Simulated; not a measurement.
Single-point calculation of CH4NSi (charge +1)

CH4NSi, charge +1, computed with RKS PBE-D4/def2-TZVPP.

The geometry comes from this level: PBE0-D4/def2-TZVP.

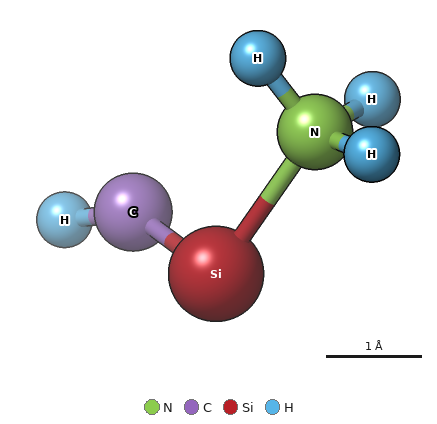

The structure as given in the input (ball-and-stick view, seen at a tilt). Bond lengths as drawn: C–H 1.08 Å, C–Si 1.68 Å, H–N 1.02 Å and N–Si 1.91 Å.

Input:
```yaml
crystal:
  periodic: [false, false, false]
  atoms:
    - {symbol: N, position_ang: [-0.966151, 0.242766, 0.460705]}
    - {symbol: C, position_ang: [1.553401, -0.426950, -0.581822]}
    - {symbol: Si, position_ang: [0.099369, 0.223491, -1.128238]}
    - {symbol: H, position_ang: [-1.900406, 0.618438, 0.293426]}
    - {symbol: H, position_ang: [-1.077718, -0.699986, 0.838827]}
    - {symbol: H, position_ang: [-0.530943, 0.814720, 1.187095]}
    - {symbol: H, position_ang: [2.573122, -0.758433, -0.740303]}
basis:
  gaussian: {orbitals: def2-TZVPP}
total_charge: 1
hamiltonian: {xc: pbe, dispersion: d4}
```

Machine: 2 threads of Arm Neoverse V1, 95 GiB of memory available, shared host.

Run as:
```bash
dft run in.yaml --threads 2 --pin off --events-out ev --progress --plain --max-ram 4352MiB
```

Output:
```
Functional definition: PBE
  name "PBE"
  cite "Perdew, Burke & Ernzerhof, Phys. Rev. Lett. 77, 3865 (1996) doi:10.1103/PhysRevLett.77.3865"
  parent pbe
  parameter kappa = 0.804
  parameter beta = 0.06672455060314922
  exchange = pbe_x(kappa = kappa, mu = beta*pi^2/3)
  correlation = pbe_c(beta = beta)
859 factors; their error is unknown
mean field evaluation 1: about -10409.2645 eV, gradient 1.3e2 eV
mean field evaluation 2: about -10230.7648 eV, gradient 2.1e2 eV
mean field evaluation 4: about -10427.1127 eV, gradient 8.5e1 eV
mean field evaluation 8: about -10452.9897 eV, gradient 1.1e0 eV
mean field evaluation 16: about -10452.9689 eV, gradient 2.1e-4 eV
mean field -10452.96894057 eV, -384.1395232892 hartree, gradient 5.0e-5 eV, S^2 0.000000; 0 other end points of the search recorded, 0 dependent functions left out
reference -10452.96897446 eV, -384.1395245346 hartree; 15, 15 occupied and 145, 145 virtual orbitals, 859 factors
Total energy: -10453.06726564 eV, -384.1431366689 hartree
```

Results in brief:

- outcome: converged
- total energy: −10453.0673 eV
- mean-field energy: −10452.9690 eV
- dispersion energy: −0.0983 eV
- SCF solution under orbital rotations: stable
- wall time: 1.4 s (CPU time 2.7 s)
- peak memory: 0.15 GiB
